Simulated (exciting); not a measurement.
# The Sr L₃ edge of SrO: the core exciton

SrO in the cubic space group Fm3̄m; a = 5.133 Å. The absorbing Sr atom has six O at 2.57 Å as nearest neighbours. The Sr L₃ edge comes from the Bethe–Salpeter equation on PBE bands in exciting, an all-electron program, with 20 empty bands on 4 × 4 × 4 k-points and a Lorentzian half width of 0.69 eV. The curves differ in how much of the interaction between the excited electron and the core hole they keep.

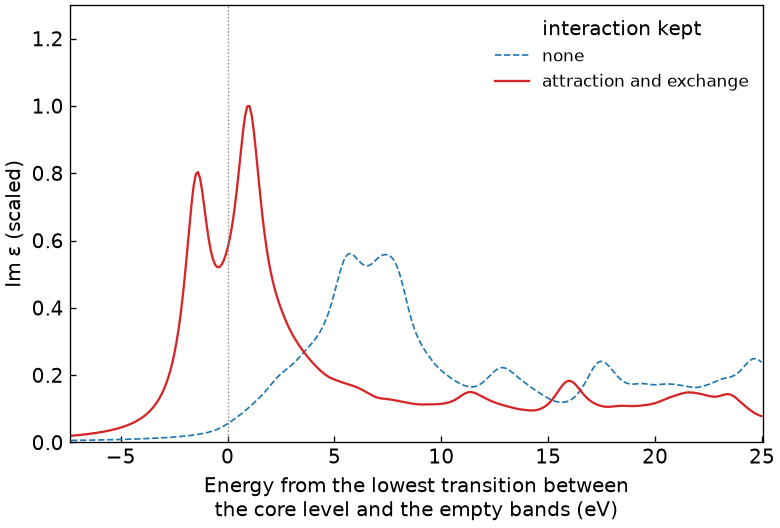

In the range drawn the curve without any interaction is highest at 5.7 and 7.4 eV, the one with the full interaction at 1.0 eV. Of the absorption drawn, the part below 3 eV rises from 9 to 55 %: the attraction between the electron and the hole moves weight down. The maximum at −1.4 eV lies under the onset: there the electron is bound to the core hole. On 64 k-points such energies aren't converged. Fine structure above the first lines is partly a ripple of the mesh. Absolute edge energies aren't given, since Kohn–Sham levels miss them by far.

Unless a measurement is named, the values are calculated.

Wall times in the study that this comes from, which may hold more runs than are used here (exciting, PBE, LAPW, SrO, 2 atoms), on shared hosts:

| run | k-mesh | empty bands | hardware | runs | wall time |
| --- | --- | --- | --- | --- | --- |
| SCF | 5×5×5 | – | 2 MPI ranks of Arm Neoverse V1 | 2 | 14 s to 2 min each |
| core-level BSE | 4×4×4 | 20 | 2 MPI ranks of Arm Neoverse V1 | 1 | 11 min |
| independent-particle core spectrum, from stored matrix elements | 4×4×4 | 20 | 2 threads of Arm Neoverse V1 | 1 | 1.5 s |

Each time is that of one step. Some steps read the files of earlier runs, which need not all be listed here.
